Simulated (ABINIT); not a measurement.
# Band structure of CO₂

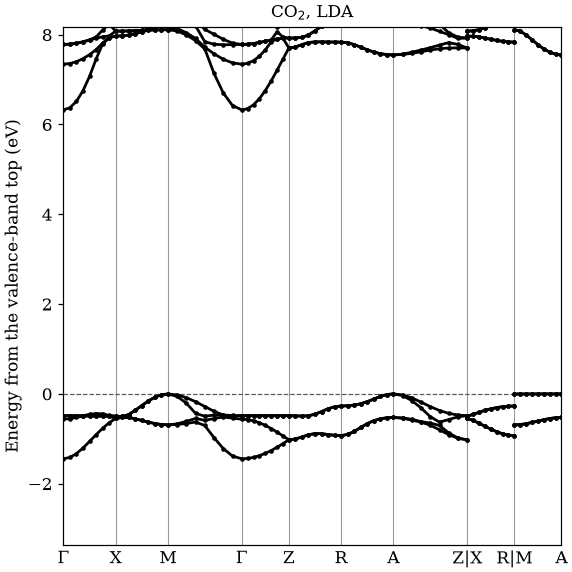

CO₂ in the tetragonal space group P4₂/mnm, with a = 4.227 Å and c = 4.688 Å. The plot shows bands calculated in ABINIT with the LDA functional (a plane-wave cutoff of 1007 eV). Dots are the computed points. Zero is the top of the valence band.

On the lines shown, the highest filled state is at A, the lowest empty one at Γ. The gap between them is 6.32 eV and indirect; the smallest vertical gap is 6.81 eV, at Γ. Another maximum, at M, lies only 2 meV lower. The uppermost set of filled bands, four in number, spans 1.4 eV on these lines. Gaps from LDA tend to fall short of measured ones, often by a third or more. The run says nothing on whether this crystal structure is the stable one.

| point | highest filled (eV) | lowest empty (eV) | difference (eV) |
| --- | --- | --- | --- |
| Γ | −0.49 | 6.32 | 6.81 |
| X | −0.50 | 7.97 | 8.47 |
| M | 0.00 | 8.11 | 8.11 |
| Z | −0.49 | 7.70 | 8.19 |
| R | −0.27 | 7.83 | 8.10 |
| A | 0.00 | 7.55 | 7.55 |

Wall times in the study that this comes from, which may hold more runs than are used here (ABINIT, LDA, CO2, 6 atoms, cutoff 37 Ha), all on 4 MPI ranks of Arm Neoverse V2, shared host:

| run | k-mesh | wall time |
| --- | --- | --- |
| SCF | 6×6×4 | 35 s |
| bands | – | 37 s |

Each time is that of one step. Some steps read the files of earlier runs, which need not all be listed here.
